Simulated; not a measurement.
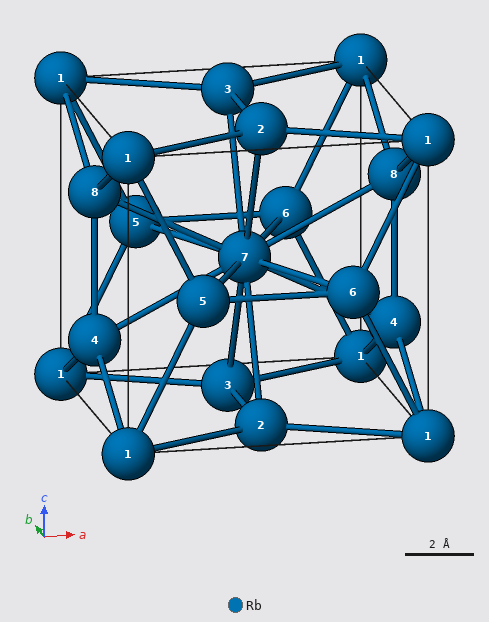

Fig. 1: The input geometry (ball-and-stick view of the cell of the calculation, seen slightly off an axis; atoms are numbered from 1 in the order of the input). An atom can appear more than once, as a periodic image.

## Single-point calculation, with input and output: Rb

- system: Rb (Pm-3n, 8 atoms in the cell)
- method: DFT LDA, scalar-relativistic, plane waves, PAW, no spin polarisation

The structure derives from a Materials Project entry. Figures and captions count atoms from 1; the log counts them from 0 in places.

**Output**
```
Engine: dft, aarch64-unknown-linux-gnu
Pseudopotentials: kind: paw
Pseudopotential: Rb, paw, valence charge 9, recommended cutoff 420 eV (normal), Rb.paw
Functional definition: SPW92
  exchange = slater_x
  correlation = pw_c
Crystal: 8 atoms, lattice volume = 760.425 Å³
Basis set: ecut = 420 eV, 14795 PW (Γ)
Bands: 44, of which v1, the nominal top of the filled ones, is band 36 counted from 1 (35 counted from 0)
Symmetry: 48 space group operations
Space group: Pm-3n (ITA 223), of the structure as read, at distance tolerance 9.1e-5 Å
k-points: 10 of 64
Non-local potential: Rb, projectors of the file, l = 0: 3, l = 1: 2, l = 2: 2
PAW form: soft (Blöchl's): semilocal exchange-correlation on the pseudo side does not see the compensation charge
PAW frozen core: Rb, regenerated for the run's functional, and the local potential with it (the file was generated under x = pbe(κ = 0.804, μ = 0.2195149727645171), c = pbe(β = 0.06672455060314922))
PAW one-centre angular grid: Rb, 110 points (default); XC on 64 Gauss nodes
Initial density: superposition of atomic densities (neutral atoms: chi_scale 0, normalization atom), corrected by the library's trained network
Initial wavefunctions: pseudopotential atomic-orbital guess
Functional: x = slater, c = lda
SCF iter   1: F=—  HF=-25365.790874 eV  |F-HF|=—  |Δ(HF+E_count)|=         —  Δρ=2.63e-3  dr2=2.67e-2  ethr=1.77e-3  ⟨swp⟩=14.6  Hψ=2311  notcnv=0
preconditioner: auto → Resta (q_TF=auto, 1.842 Å⁻¹)  ε∞=6.5  [insulator: Δε(μ)=0.103 eV  Ē_g=1.618 eV  σ=0.050 eV  W_gap=0.80  n_scr=80 (ndim 8)  ℏωp=3.8 eV  f_vac=0.000  D(μ)=2.76/eV (n_scr^D=6)  ε∞_Penn≈6.5]
SCF iter   2: F=—  HF=-25365.788163 eV  |F-HF|=—  |Δ(HF+E_count)|=   2.71e-3  Δρ=1.35e-3  dr2=9.68e-3  ethr=3.70e-5  ⟨swp⟩=2.5  Hψ=693  notcnv=0  defer=4
SCF iter   3: F=—  HF=-25365.788551 eV  |F-HF|=—  |Δ(HF+E_count)|=   3.89e-4  Δρ=2.19e-4  dr2=9.15e-4  ethr=1.34e-5  ⟨swp⟩=2.9  Hψ=810  notcnv=0  defer=1
SCF iter   4: F=—  HF=-25365.788678 eV  |F-HF|=—  |Δ(HF+E_count)|=   1.27e-4  Δρ=1.38e-4  dr2=2.04e-4  ethr=1.27e-6  ⟨swp⟩=2.0  Hψ=708  notcnv=0  defer=1
SCF iter   5: F=—  HF=-25365.788643 eV  |F-HF|=—  |Δ(HF+E_count)|=   3.48e-5  Δρ=5.42e-5  dr2=4.13e-5  ethr=2.83e-7  ⟨swp⟩=2.0  Hψ=779  notcnv=0  defer=1
SCF iter   6: F=—  HF=-25365.789075 eV  |F-HF|=—  |Δ(HF+E_count)|=   4.32e-4  Δρ=8.08e-6  dr2=3.05e-7  ethr=5.73e-8  ⟨swp⟩=2.0  Hψ=669  notcnv=0  defer=1
SCF iter   7: F=-25365.789075 eV  HF=-25365.789075 eV  |F-HF|=1.22e-8  |Δ(HF+E_count)|=   2.46e-7  Δρ=2.46e-6  dr2=6.33e-8  ethr=1.39e-10  ⟨swp⟩=14.5  Hψ=2574  notcnv=0
SCF 1 converged in 7 iterations: F = -25365.789075 eV  dr2 = 6.33e-8
  greatest PAW one-centre occupation: 0.975 electrons in one spin orbital (limit 2), on the Rb atom at site 6 (counted from 0), in its partial waves of l = 0
```

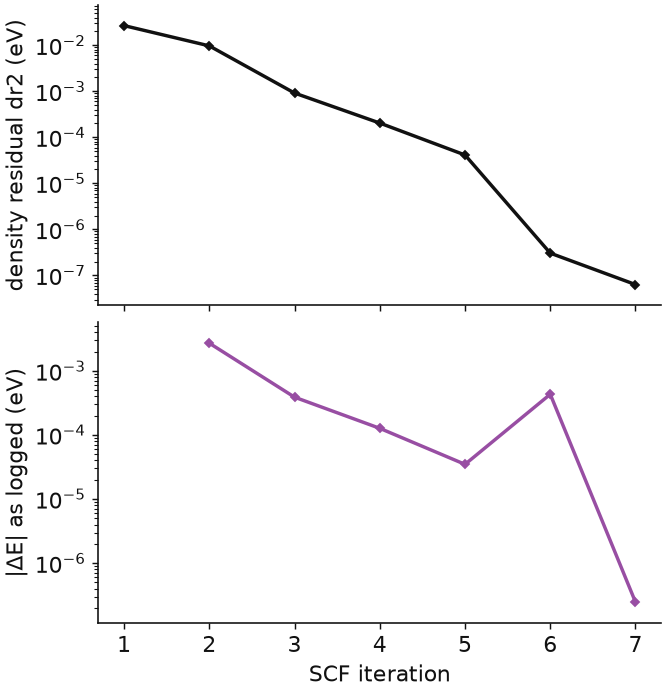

Fig. 2: Convergence of the self-consistent field: density residual dr2 and size of the energy change against the SCF iteration. The residual falls at every step.

```
SCF converged after 7 iterations
Free energy (F): -25365.789075 eV
Harris-Foulkes:  -25365.789075 eV  (|F-HF|=1.22e-8)
Internal energy: -25365.785609 eV  (E = F + TS)
E sigma→0 (E₀):  -25365.787342 eV
Entropy (-TS):   -0.003466 eV (-0.433 meV/atom)
Fermi energy:    1.538113 eV
--- Per-component energies (eV) ---
  E_band       = -979.283968
  E_kinetic    = 1525.995654
  E_local      = -5791.091966  (includes V_loc(G=0)·N_el)
  E_nonlocal   = 1423.186606
  E_hartree    = 1626.963181
  E_xc         = -1017.929741
  E_vxc        = -1072.033003  (∫ρ·V_xc dr)
  E_paw        = -20189.116269  (= ΣΔE_a)
  E_vpaw       = -319.281502  (= ΣTr[D̂ρ^β])
  E_aug_tail   = -0.000013  (compensation charges beyond the density's cutoff)
  E_ewald      = -2945.963134
  E_core_change = 2.170074  (= ΣΔE_core)
  E_smearing   = -0.003466  (= −TS)
  E_closure    = -0.000000  (closes the sum)
  Σ components = -25365.789075   (vs F -25365.789075, Δ=0.00e0)
--- Forces (eV/Å), atoms counted from 1 ---
  atom   1  Rb     0.00000000     0.00000000     0.00000000
  atom   2  Rb     0.00000000    -0.00000000     0.00000000
  atom   3  Rb    -0.00000000     0.00000000     0.00000000
  atom   4  Rb     0.00000000     0.00000000    -0.00000000
  atom   5  Rb     0.00000000     0.00000000     0.00000000
  atom   6  Rb     0.00000000    -0.00000000     0.00000000
  atom   7  Rb    -0.00000000    -0.00000000     0.00000000
  atom   8  Rb     0.00000000     0.00000000    -0.00000000
  max |Σ_I F_I| component: 1.03e-18 eV/Å
--- Stress (GPa, compression-positive) ---
       -0.466734       0.000000       0.000000
        0.000000      -0.466734      -0.000000
       -0.000000       0.000000      -0.466734
  P = ⅓ Tr σ = -0.4667 GPa (-4.667 kbar)
--- Band table (eV; the first three rows and the last of 10) ---
  k-point 0: bands = ["-27.3530", "-27.3519", "-27.3519", "-27.3469", "-27.3469", "-27.3469", "-27.3398", "-27.3395", "-11.5119", "-11.5119", "-11.5027", "-11.4566", "-11.4566", "-11.4566", "-11.4379", "-11.4379", "-11.4379", "-11.4141", "-11.4141", "-11.4141", "-11.4079", "-11.4079", "-11.4079", "-11.3972", "-11.3972", "-11.3972", "-11.3955", "-11.3955", "-11.3955", "-11.3728", "-11.3728", "-11.3728", "-0.3744", "1.4390", "1.4390", "1.4722", "1.7998", "1.7998", "1.7998", "2.9427", "2.9427", "2.9427", "2.9928", "2.9928"]
  k-point 1: bands = ["-27.3527", "-27.3520", "-27.3513", "-27.3477", "-27.3469", "-27.3469", "-27.3398", "-27.3396", "-11.5124", "-11.5086", "-11.4889", "-11.4555", "-11.4555", "-11.4476", "-11.4408", "-11.4408", "-11.4310", "-11.4137", "-11.4137", "-11.4132", "-11.4100", "-11.4100", "-11.4088", "-11.4054", "-11.4019", "-11.3948", "-11.3948", "-11.3942", "-11.3942", "-11.3919", "-11.3731", "-11.3731", "-0.2330", "0.8044", "1.5712", "1.5725", "1.8663", "1.8663", "2.4819", "2.5068", "2.5068", "2.5340", "2.5980", "3.0121"]
  k-point 2: bands = ["-27.3523", "-27.3523", "-27.3496", "-27.3496", "-27.3469", "-27.3469", "-27.3397", "-27.3397", "-11.5114", "-11.5114", "-11.4545", "-11.4545", "-11.4431", "-11.4431", "-11.4428", "-11.4428", "-11.4265", "-11.4265", "-11.4168", "-11.4168", "-11.4133", "-11.4133", "-11.4110", "-11.4110", "-11.4086", "-11.4086", "-11.3936", "-11.3936", "-11.3922", "-11.3922", "-11.3735", "-11.3735", "0.1754", "0.1754", "1.8037", "1.8037", "1.9881", "1.9881", "2.1416", "2.1416", "2.2485", "2.2485", "3.1414", "3.1414"]
  k-point 9: bands = ["-27.3496", "-27.3496", "-27.3496", "-27.3496", "-27.3496", "-27.3496", "-27.3398", "-27.3398", "-11.4530", "-11.4530", "-11.4530", "-11.4530", "-11.4530", "-11.4530", "-11.4310", "-11.4310", "-11.4223", "-11.4223", "-11.4223", "-11.4223", "-11.4223", "-11.4223", "-11.4123", "-11.4123", "-11.4123", "-11.4123", "-11.4027", "-11.4027", "-11.4027", "-11.4027", "-11.4027", "-11.4027", "1.1700", "1.1700", "1.1850", "1.1850", "1.1850", "1.1850", "1.1850", "1.1850", "3.5648", "3.5648", "3.5648", "3.5648"]
--- Bader charges: 8 sites ---
  site symbol  charge [e]  shift [e]
     0     Rb     -0.0544     0.0000
     1     Rb      0.0181     0.0000
     2     Rb      0.0181     0.0000
     3     Rb      0.0182     0.0000
     4     Rb      0.0181     0.0000
     5     Rb      0.0181     0.0000
     6     Rb     -0.0544     0.0000
     7     Rb      0.0181     0.0000
  estimated error of the sums over rays = 1.5e-4 e
```

This output came from the following input.

**Input**
```yaml
crystal:
  lattice:
    - [9.12750748, 0.0, 0.0]
    - [0.0, 9.12750748, 0.0]
    - [0.0, 0.0, 9.12750748]
  atoms:
    - { symbol: Rb, position: [0.0, 0.0, 0.0] }
    - { symbol: Rb, position: [0.5, 0.25, 0.0] }
    - { symbol: Rb, position: [0.5, 0.75, 0.0] }
    - { symbol: Rb, position: [0.0, 0.5, 0.25] }
    - { symbol: Rb, position: [0.25, 0.0, 0.5] }
    - { symbol: Rb, position: [0.75, 0.0, 0.5] }
    - { symbol: Rb, position: [0.5, 0.5, 0.5] }
    - { symbol: Rb, position: [0.0, 0.5, 0.75] }
basis:
  ecutwfc: 420
  fft_grid_basis: typed
kpoints:
  mp_grid: { grid: [4, 4, 4] }
hamiltonian:
  xc: lda
  pseudopotentials: { kind: paw }
scf:
  occupations: { method: gaussian, width: 0.05 }
output:
  forces: true
  stress: true
  eigenvalues: true
  bader: true
  write_density: true
  volumetric_format: npy
```

Command:
```bash
dft run input.yaml --threads 2 --pin off --max-ram 4096MiB --backend cpu --events-out ev --progress --plain --runs-dir out
```

**Results in brief**

| quantity | value |
| --- | --- |
| outcome | converged |
| space group (tolerance 0.01 Å) | Pm-3n (223) |
| electrons treated | 72 |
| free energy | −25365.7891 eV |
| Fermi energy | 1.538 eV |
| gap on the k-point mesh | none (metallic) |
| pressure | −0.47 GPa |
| largest force (length of the vector) | under 0.001 eV/Å |
| hardware | 2 threads of Arm Neoverse N1, 98 GiB of memory available, shared host |
| wall time | 41 s (CPU time 81 s) |
| peak memory | 0.8 GiB |
